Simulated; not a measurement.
# How well the gap of ZrO2 (P4_2/nmc) can be computed, part 2 of 2

Wanted: the gap of ZrO2 (P4_2/nmc) by functionals, hybrids and G0W0, carried to the basis limit, with what remains uncertain.

Density functionals, hybrids, G0W0, plane waves, PAW. Known limits of the many-body steps: not at the basis limit; no spin-orbit coupling.

So far. Step 7 (G0W0, 6×6×4 mesh, 398 empty bands, screening to 190 eV …): Against the run with 6×6×4 mesh, 175 empty bands, screening to 110 eV, hard PAW files, the gap moves by +0.14 eV.

In doubt: masses and optical values from hybrid runs of this build are listed as unsure (steps 11, 12), which bears on the screening that GW takes from such a start.

**8. G0W0, 6×6×4 mesh, 674 empty bands, screening to 270 eV, hard PAW files**

Level of this step: G0W0 on PBE, plane waves, PAW.

input.yaml reads:

```yaml
crystal:
  lattice:
    - [3.5961, 0.0, 0.0]
    - [0.0, 3.5961, 0.0]
    - [0.0, 0.0, 5.177]
  atoms:
    - { symbol: Zr, position: [0.0, 0.0, 0.0] }
    - { symbol: Zr, position: [0.5, 0.5, 0.5] }
    - { symbol: O, position: [0.0, 0.5, 0.203] }
    - { symbol: O, position: [0.0, 0.5, 0.703] }
    - { symbol: O, position: [0.5, 0.0, 0.297] }
    - { symbol: O, position: [0.5, 0.0, 0.797] }
kpoints:
  mp_grid: { grid: [6, 6, 4] }
hamiltonian:
  xc: pbe
  pseudopotentials: { kind: paw, source: dft }
scf:
  occupations: { method: fixed }
gw:
  n_empty_bands: 674
  ecut_chi: 270.0
  qp_bands: [v2, c2]
  qp_kpoints: band_edges
  screening: { model: contour_deformation }
```

Command:

```
dft run input.yaml --threads 4 --pin off --max-ram 138240MiB --backend cuda --events-out ev --progress --plain --runs-dir out --devices 1 --max-vram 26GiB
```

Numbers of over 12 decimals in the logs are rounded to 6 here.

Output:

```text
GPUs: using 1 of 1 available (devices: 1).
[...]
GPU FFT provider: cuFFT
GPU libraries: cuBLAS 13.8.2, cuFFT 12.4.0, cuSOLVER 12.3.4
Crystal: 6 atoms, lattice volume = 66.949 Å³
Basis set: ecut = 930 eV, 4265 PW (Γ)
Bands: 30, of which v1, the nominal top of the filled ones, is band 24 counted from 1 (23 counted from 0)
Symmetry: 16 space group operations
[...]
k-points: 30 of 144
[...]
1    26     15.9930   -11.3517    -5.3643   -17.3966  0.7908    16.6787    16.6737  root
[...]
29    23     11.1903   -26.1806     4.0225   -21.2588  0.7562    10.2816    10.2910  root
    29    24     11.1903   -26.1806     4.0225   -21.2588  0.7562    10.2816    10.2910  root
    29    25     16.4009   -11.4214    -6.0378   -18.2799  0.7822    17.2306    17.2216  root
    29    26     16.4009   -11.4214    -6.0378   -18.2799  0.7822    17.2306    17.2216  root
[key lines of the parts left out:]
SCF converged after 8 iterations
Free energy (F): -10649.101812 eV
Fermi energy:    11.213042 eV
```

Wall time 2.5 min (1 × NVIDIA H100 80GB HBM3 (shared by 3 runs) with 4 threads of AMD EPYC 7R13 (Zen 3), shared host); peak memory 4.5 GiB.

Numbers from this step:

```yaml
bands_summed: 698
rpa_eps_infinity_on_this_mesh_eigenvalues: 4.925, 5.486, 5.486
plane_waves_in_the_screening_matrix: 673
g0w0_gap_on_the_mesh: 5.683 eV
k_of_the_valence_top: 0.1667, 0.1667, 0
k_of_the_conduction_bottom: 0, 0, 0
starting_gap_on_the_mesh: 4.027 eV
least_direct_g0w0_gap_on_the_computed_points: 5.791 eV
```

Against the run with 6×6×4 mesh, 398 empty bands, screening to 190 eV, hard PAW files, the gap moves by +0.09 eV.

**9. G0W0, 6×6×4 mesh, 1126 empty bands, screening to 380 eV, hard PAW files**

input.yaml, as its differences from that of step 8:

```diff
@@ -20,4 +20,4 @@
 gw:
-  n_empty_bands: 674
-  ecut_chi: 270.0
+  n_empty_bands: 1126
+  ecut_chi: 380
   qp_bands: [v2, c2]
```

Output:

```text
GPUs: using 1 of 1 available (devices: 1).
[...]
GPU FFT provider: cuFFT
GPU libraries: cuBLAS 13.8.2, cuFFT 12.4.0, cuSOLVER 12.3.4
Crystal: 6 atoms, lattice volume = 66.949 Å³
Basis set: ecut = 930 eV, 4265 PW (Γ)
Bands: 30, of which v1, the nominal top of the filled ones, is band 24 counted from 1 (23 counted from 0)
Symmetry: 16 space group operations
[...]
k-points: 30 of 144
[...]
GPU buffer pool allocated for 96000 grid points (all kernels)
[...]
SCF iter   1: F=—  HF=-10649.488817 eV  |F-HF|=—  |Δ(HF+E_count)|=         —  Δρ=6.13e-2  dr2=2.34e0  ethr=3.10e-3  ⟨swp⟩=4.2  Hψ=3456  notcnv=0  defer=82
[...]
SCF iter   8: F=-10649.101812 eV  HF=-10649.101812 eV  |F-HF|=2.15e-8  |Δ(HF+E_count)|=   8.26e-7  Δρ=4.72e-6  dr2=8.39e-9  ethr=2.08e-10  ⟨swp⟩=9.0  Hψ=3446  notcnv=0
SCF 1 converged in 8 iterations: F = -10649.101812 eV  dr2 = 8.39e-9
[...]
G₀W₀ screening: q 1/30
[... further progress lines ...]
SCF converged after 8 iterations
Free energy (F): -10649.101812 eV
[...]
Internal energy: -10649.101812 eV  (E = F + TS)
E sigma→0 (E₀):  -10649.101812 eV
Fermi energy:    11.213042 eV
[...]
--- Band table (eV; the first three rows and the last of 30) ---
  k-point 0: bands = [... 20 lower, 10.6840, 11.1094, 11.1094, 11.1114, 15.2399, 15.7640, 16.3501, 16.5007, ... 2 higher]
  k-point 1: bands = [... 20 lower, 10.4123, 10.4123, 11.1534, 11.1534, 15.3979, 15.9930, 16.2830, 16.4211, ... 2 higher]
  k-point 2: bands = [... 20 lower, 10.7283, 10.7283, 11.1967, 11.1967, 15.8114, 15.8114, 16.3824, 16.3824, ... 2 higher]
  k-point 29: bands = [... 20 lower, 9.8420, 9.8420, 11.1903, 11.1903, 16.4009, 16.4009, 16.8064, 16.8064, ... 2 higher]
[...]
0    23     11.1094   -25.7288     3.9696   -20.7107  0.7508    10.0471    10.0611  root
     0    24     11.1114   -26.3263     4.0595   -21.2121  0.7520    10.0427    10.0568  root
     0    25     15.2399   -10.5880    -5.6772   -16.9397  0.8023    15.9192    15.9145  root
     0    26     15.7640   -11.0324    -5.3365   -16.9346  0.7944    16.3330    16.3297  root
     1    23     11.1534   -25.8118     3.9695   -20.7993  0.7506    10.0965    10.1104  root
     1    24     11.1534   -25.8118     3.9695   -20.7993  0.7506    10.0965    10.1104  root
     1    25     15.3979   -10.6125    -5.7676   -17.0705  0.8001    16.0933    16.0882  root
     1    26     15.9930   -11.3517    -5.4459   -17.3966  0.7904    16.5959    16.5920  root
     2    23     11.1967   -25.8896     3.9698   -20.8833  0.7503    10.1466    10.1602  root
     2    24     11.1967   -25.8896     3.9698   -20.8833  0.7503    10.1466    10.1602  root
     2    25     15.8114   -10.7085    -6.0077   -17.4467  0.7940    16.5482    16.5419  root
     2    26     15.8114   -10.7085    -6.0077   -17.4467  0.7940    16.5482    16.5419  root
     3    23     11.0411   -25.7504     3.9167   -20.7875  0.7531     9.9811     9.9948  root
     3    24     11.1675   -26.3772     4.0524   -21.2726  0.7522    10.1014    10.1153  root
     3    25     15.6782   -11.6091    -5.5534   -17.8319  0.7933    16.3524    16.3476  root
     3    26     15.9148   -11.3777    -5.3845   -17.3514  0.7916    16.5077    16.5040  root
     4    23     10.7116   -25.0548     3.8694   -20.1410  0.7510     9.6527     9.6672  root
     4    24     10.9741   -25.7118     3.9877   -20.6769  0.7506     9.9128     9.9271  root
     4    25     15.7137   -11.3222    -5.6841   -17.6936  0.7938    16.4061    16.4010  root
     4    26     16.0427   -11.5629    -5.4598   -17.6366  0.7897    16.6608    16.6566  root
     5    23     10.8097   -25.3496     3.9266   -20.3782  0.7502     9.7504     9.7649  root
     5    24     10.9752   -25.6620     3.9896   -20.6253  0.7500     9.9139     9.9282  root
     5    25     15.7779   -10.7208    -5.9393   -17.3802  0.7953    16.5040    16.4980  root
     5    26     16.0851   -11.3212    -5.9560   -18.0107  0.7880    16.8251    16.8186  root
[...]
28    23     11.0974   -26.0829     3.8758   -21.1666  0.7555    10.0439    10.0569  root
    28    24     11.0974   -26.0829     3.8758   -21.1666  0.7555    10.0439    10.0569  root
    28    25     16.3769   -11.5668    -5.9802   -18.2679  0.7820    17.1046    17.0979  root
    28    26     16.3769   -11.5668    -5.9802   -18.2679  0.7820    17.1046    17.0979  root
    29    23     11.1903   -26.1806     3.8890   -21.2588  0.7549    10.1448    10.1575  root
    29    24     11.1903   -26.1806     3.8890   -21.2588  0.7549    10.1448    10.1575  root
    29    25     16.4009   -11.4214    -6.1155   -18.2799  0.7818    17.1512    17.1439  root
    29    26     16.4009   -11.4214    -6.1155   -18.2799  0.7818    17.1512    17.1439  root
```

Wall time 6.4 min (1 × NVIDIA H100 80GB HBM3 (shared by 3 runs) with 4 threads); peak memory 9.2 GiB.

This step gave:

| Item | Value |
| --- | --- |
| bands summed | 1150 |
| RPA ε∞ on this mesh (eigenvalues) | 4.922, 5.482, 5.482 |
| plane waves in the screening matrix | 1109 |
| q-points in the mesh | 144 |
| G0W0 gap on the mesh | 5.752 eV |
| k of the valence top | 0.1667, 0.1667, 0 |
| k of the conduction bottom | 0, 0, 0 |
| starting gap on the mesh | 4.027 eV |
| Z at the valence top | 0.7523 |
| Z at the conduction bottom | 0.8023 |
| least direct G0W0 gap on the computed points | 5.853 eV |

Against the run with 6×6×4 mesh, 674 empty bands, screening to 270 eV, hard PAW files, the gap moves by +0.07 eV.

Limits: finite bands, cutoff and mesh; no spin-orbit coupling. v1 is the top filled band, c1 the lowest empty one. Levels before and after the correction, in eV, zero at the valence-band top of each column:

```
           conduction bottom  valence top
Kohn-Sham               4.03         0.00
     G0W0               5.75         0.00
```

```
                        level  occupation  energy (eV)
Kohn-Sham                Γ v2           2       -0.104
Kohn-Sham                Γ v1           2       -0.102
Kohn-Sham                Γ c1           0        4.027
Kohn-Sham                Γ c2           0        4.551
Kohn-Sham  (0.167 0.167 0) v2           2       -0.121
Kohn-Sham  (0.167 0.167 0) v1           2        0.000
Kohn-Sham  (0.167 0.167 0) c1           0        4.660
Kohn-Sham  (0.167 0.167 0) c2           0        4.900
     G0W0                Γ v2           2       -0.102
     G0W0                Γ v1           2       -0.106
     G0W0                Γ c1           0        5.752
     G0W0                Γ c2           0        6.167
     G0W0  (0.167 0.167 0) v2           2       -0.123
     G0W0  (0.167 0.167 0) v1           2        0.000
     G0W0  (0.167 0.167 0) c1           0        6.399
     G0W0  (0.167 0.167 0) c2           0        6.567
```

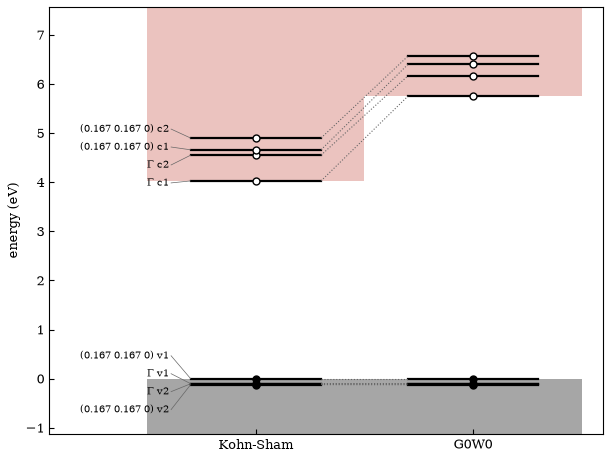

Levels before and after the correction. Shaded: valence and conduction bands. Filled marks are occupied levels, open marks empty ones.

The parts of the quasiparticle energy at the two band edges (eV; QP = start + Σx + Σc − Vxc):

```
       run               edge  start      Σx     Σc     Vxc     Z     QP
 199 bands        valence top  11.19  -26.18   4.53  -21.26  0.76  10.80
 199 bands  conduction bottom  15.24  -10.59  -5.33  -16.94  0.80  16.26
 422 bands        valence top  11.21  -26.44   4.37  -21.34  0.76  10.48
 422 bands  conduction bottom  15.24  -10.59  -5.52  -16.94  0.80  16.07
 698 bands        valence top  11.21  -26.44   4.18  -21.34  0.75  10.30
 698 bands  conduction bottom  15.24  -10.59  -5.61  -16.94  0.80  15.98
1150 bands        valence top  11.21  -26.44   4.05  -21.34  0.75  10.16
1150 bands  conduction bottom  15.24  -10.59  -5.68  -16.94  0.80  15.91
```

 Where G0W0 reorders the edges (199 bands), the two states listed lie further apart at the start than the starting gap.

**10. G0W0@PBE, 8×8×6 mesh, 175 empty bands, screening to 110 eV, hard PAW files**

A second mesh at equal bands and cutoff isolates the sampling error. Bands and cutoff differ from the step before, so it is read against an earlier run that matches them.

input.yaml, as its differences from that of step 9:

```diff
@@ -13,3 +13,3 @@
 kpoints:
-  mp_grid: { grid: [6, 6, 4] }
+  mp_grid: { grid: [8, 8, 6] }
 hamiltonian:
@@ -20,4 +20,4 @@
 gw:
-  n_empty_bands: 1126
-  ecut_chi: 380
+  n_empty_bands: 175
+  ecut_chi: 110.0
   qp_bands: [v2, c2]
```

Output:

```text
GPUs: using 1 of 1 available (devices: 1).
[...]
GPU FFT provider: cuFFT
GPU libraries: cuBLAS 13.8.2, cuFFT 12.4.0, cuSOLVER 12.3.4
Crystal: 6 atoms, lattice volume = 66.949 Å³
Basis set: ecut = 930 eV, 4265 PW (Γ)
Bands: 30, of which v1, the nominal top of the filled ones, is band 24 counted from 1 (23 counted from 0)
Symmetry: 16 space group operations
[...]
k-points: 60 of 384
[...]
1    26     15.8722   -11.1837    -4.9788   -17.1471  0.7959    16.8674    16.8567  root
[...]
59    23     11.1902   -26.1716     4.5254   -21.2588  0.7630    10.8013    10.8029  root
    59    24     11.1902   -26.1716     4.5254   -21.2588  0.7630    10.8013    10.8029  root
    59    25     16.4009   -11.4248    -5.7089   -18.2799  0.7851    17.5652    17.5471  root
    59    26     16.4009   -11.4248    -5.7089   -18.2799  0.7851    17.5652    17.5471  root
[key lines of the parts left out:]
SCF converged after 8 iterations
Free energy (F): -10649.101903 eV
Fermi energy:    11.220765 eV
```

Elapsed: 3.2 min, on 1 × NVIDIA H100 80GB HBM3 (shared by 3 runs) with 4 threads; peak memory 2.4 GiB; 6.1 min of CPU time.

This step gave:

```
bands summed                                 : 199
RPA ε∞ on this mesh (eigenvalues)            : 4.960, 5.552, 5.552
plane waves in the screening matrix          : 173
G0W0 gap on the mesh                         : 5.448 eV
k of the valence top                         : 0.125, 0.25, 0
k of the conduction bottom                   : 0, 0, 0
starting gap on the mesh                     : 4.019 eV
least direct G0W0 gap on the computed points : 5.569 eV
```

Against the run with 6×6×4 mesh, 175 empty bands, screening to 110 eV, hard PAW files, the gap moves by −0.009 eV. A band edge is found at another k point on this mesh.

**11. G0W0@HSE06, 6×6×4 mesh, 398 empty bands, screening to 190 eV, hard PAW files**

The same correction from a different start measures what one shot leaves open. Bands and cutoff differ from the step before, so it is read against an earlier run that matches them.

This step: G0W0 on HSE06, plane waves, PAW.

input.yaml, as its differences from that of step 10:

```diff
@@ -13,5 +13,5 @@
 kpoints:
-  mp_grid: { grid: [8, 8, 6] }
+  mp_grid: { grid: [6, 6, 4] }
 hamiltonian:
-  xc: pbe
+  xc: hse06
   pseudopotentials: { kind: paw, source: dft }
@@ -20,4 +20,4 @@
 gw:
-  n_empty_bands: 175
-  ecut_chi: 110.0
+  n_empty_bands: 398
+  ecut_chi: 190.0
   qp_bands: [v2, c2]
```

Output:

```text
GPUs: using 1 of 1 available (devices: 1).
[...]
GPU FFT provider: cuFFT
GPU libraries: cuBLAS 13.8.2, cuFFT 12.4.0, cuSOLVER 12.3.4
Crystal: 6 atoms, lattice volume = 66.949 Å³
Basis set: ecut = 930 eV, 4265 PW (Γ)
Bands: 30, of which v1, the nominal top of the filled ones, is band 24 counted from 1 (23 counted from 0)
Symmetry: 16 space group operations
[...]
k-points: 30 of 144
[...]
1    25     16.0167   -10.2307    -5.2546   -15.9501  0.8302    16.4830    16.4814  root
     1    26     16.5987   -10.7568    -4.9202   -16.1169  0.8241    17.0400    17.0386  root
[...]
29    23     10.1597   -26.2627     3.8387   -22.3632  0.7914    10.0989    10.0989  root
    29    24     10.1597   -26.2627     3.8387   -22.3632  0.7914    10.0989    10.0989  root
    29    25     17.1113   -10.9760    -5.5239   -16.9955  0.8160    17.6091    17.6069  root
    29    26     17.1113   -10.9760    -5.5239   -16.9955  0.8160    17.6091    17.6069  root
[key lines of the parts left out:]
Free energy (F): -10653.422299 eV
Fermi energy:    10.166975 eV
```

Wall time 3.6 min (1 × NVIDIA H100 80GB HBM3 (shared by 3 runs) with 4 threads); peak memory 3.7 GiB; 5.8 min of CPU time.

Numbers from this step:

```yaml
bands_summed: 422
rpa_eps_infinity_on_this_mesh_eigenvalues: 3.961, 4.297, 4.297
plane_waves_in_the_screening_matrix: 379
g0w0_gap_on_the_mesh: 6.202 eV
k_of_the_valence_top: -0.5, -0.5, -0.5
k_of_the_conduction_bottom: 0, 0, 0
starting_gap_on_the_mesh: 5.674 eV
least_direct_g0w0_gap_on_the_computed_points: 6.321 eV
```

Against the run with 6×6×4 mesh, 398 empty bands, screening to 190 eV, hard PAW files on PBE, the gap moves by +0.61 eV, while the start moved by +1.65 eV.

**12. G0W0@PBE0, 6×6×4 mesh, 398 empty bands, screening to 190 eV, hard PAW files**

This step: G0W0 on PBE0, plane waves, PAW.

input.yaml, as its differences from that of step 11:

```diff
@@ -15,3 +15,3 @@
 hamiltonian:
-  xc: hse06
+  xc: pbe0
   pseudopotentials: { kind: paw, source: dft }
```

Output:

```text
GPUs: using 1 of 1 available (devices: 1).
[...]
GPU FFT provider: cuFFT
GPU libraries: cuBLAS 13.8.2, cuFFT 12.4.0, cuSOLVER 12.3.4
Crystal: 6 atoms, lattice volume = 66.949 Å³
Basis set: ecut = 930 eV, 4265 PW (Γ)
Bands: 30, of which v1, the nominal top of the filled ones, is band 24 counted from 1 (23 counted from 0)
Symmetry: 16 space group operations
[...]
k-points: 30 of 144
[...]
1    25     16.3934   -10.2148    -5.1301   -15.5458  0.8390    16.5947    16.5944  root
     1    26     16.9812   -10.7391    -4.7952   -15.7031  0.8334    17.1502    17.1500  root
[...]
29    23      9.7812   -26.2746     3.7190   -22.7596  0.8012     9.9850     9.9853  root
    29    24      9.7812   -26.2746     3.7190   -22.7596  0.8012     9.9850     9.9853  root
    29    25     17.4997   -10.9599    -5.3833   -16.5781  0.8261    17.7351    17.7347  root
    29    26     17.4997   -10.9599    -5.3833   -16.5781  0.8261    17.7351    17.7347  root
[key lines of the parts left out:]
Free energy (F): -10653.238676 eV
Fermi energy:    9.783861 eV
```

It took 3.2 min on 1 × NVIDIA H100 80GB HBM3 (shared by 3 runs) with 4 threads; peak memory 3.6 GiB; 5 min of CPU time.

Numbers from this step:

```
bands summed                                 : 422
RPA ε∞ on this mesh (eigenvalues)            : 3.762, 4.062, 4.062
plane waves in the screening matrix          : 379
G0W0 gap on the mesh                         : 6.426 eV
k of the valence top                         : -0.5, -0.5, -0.5
k of the conduction bottom                   : 0, 0, 0
starting gap on the mesh                     : 6.431 eV
least direct G0W0 gap on the computed points : 6.549 eV
```

Against the run with 6×6×4 mesh, 398 empty bands, screening to 190 eV, hard PAW files on HSE06, the gap moves by +0.22 eV, while the start moved by +0.76 eV.

**13. The ladder**

Times are wall times on 1 × NVIDIA H100 80GB HBM3 (shared by 3 runs) with 4 threads of AMD EPYC 7R13 (Zen 3), shared host, good to a factor of about two. G0W0 rows are gaps on the mesh, lowered by the amount that the mesh misses the start's edges, a rough step that assumes the same correction there.

```
                                      level  gap (eV)  least direct gap (eV)     time
                                        PBE      4.02                   4.13    3.4 s
                                    PBE+SOC      4.02                   4.12     11 s
                                      HSE06      5.68                   5.78     11 s
                                  HSE06+SOC      5.68                   5.77     38 s
       G0W0@PBE (175 empty bands, hard PAW)      5.45                      -     40 s
       G0W0@PBE (398 empty bands, hard PAW)      5.58                      -     85 s
       G0W0@PBE (674 empty bands, hard PAW)      5.68                      -  2.5 min
      G0W0@PBE (1126 empty bands, hard PAW)      5.74                      -  6.4 min
G0W0@PBE (175 empty bands, 8×8×6, hard PAW)      5.45                      -  3.2 min
     G0W0@HSE06 (398 empty bands, hard PAW)      6.20                      -  3.6 min
      G0W0@PBE0 (398 empty bands, hard PAW)      6.43                      -  3.2 min
```

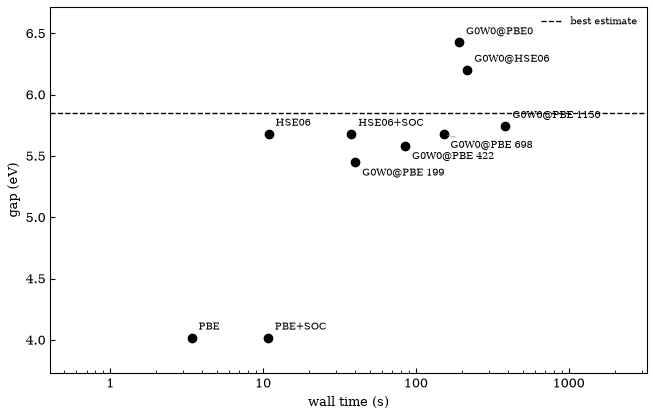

Result against wall time.

**14. Adding up the best estimate**

```
                                                                   term      eV  running total (eV)
                                             G0W0 on the mesh, top rung   5.752               5.752
to the limit, by a line in one over the bands through the two top rungs  +0.105               5.857
                band edges off the mesh (read on other files, so rough)  −0.008               5.849
                                            spin-orbit change, from PBE  −0.001               5.848
```

Changes that are not added in, each against a run with equal bands and cutoff:

```
     change     eV
start HSE06  +0.61
 start PBE0  +0.83
```

**15. Summary of results**

| Property | Result |
| --- | --- |
| PBE gap | 4.02 eV, indirect |
| HSE06 | 5.68 eV |
| G0W0, top rung on the mesh | 5.75 eV |
| best estimate, G0W0@PBE with spin-orbit change | 5.85 eV |
| GW settings of the top rung | 6×6×4 mesh, 1126 empty bands, screening to 380 eV, hard PAW files |
| known limits | one-shot GW, static lattice |

The best estimate for G0W0@PBE is 5.85 eV, indirect by PBE+SOC, against 4.02 eV at the start (both with spin-orbit coupling). The pair of rungs below gives a limit −0.03 eV away. Of the changes left open the largest, +0.83 eV, comes from starting at PBE0. Among the functionals HSE06 comes nearest: −0.17 eV from the estimate. All runs took 22 min, 95 % of it in G0W0.

[Paths, hosts, dates, memory and timing lines, banners, echoed tables and standing remarks are left out of the program output.]

[Logs are printed without paths, hosts, clocks, repeated set-up lines and the standing remarks that a program may print on its own settings, such as how far it seeks lower states.]

[Runs of the session that timed out or met a known fault of the program may be left out.]

[Cells called generated may have been cut or substituted from an entry of the Crystallography Open Database or the Materials Project.]

[Hosts, paths, dates, database ids (printed as entryN), source tags and the programs' standing remarks are cut or masked in the printed files.]
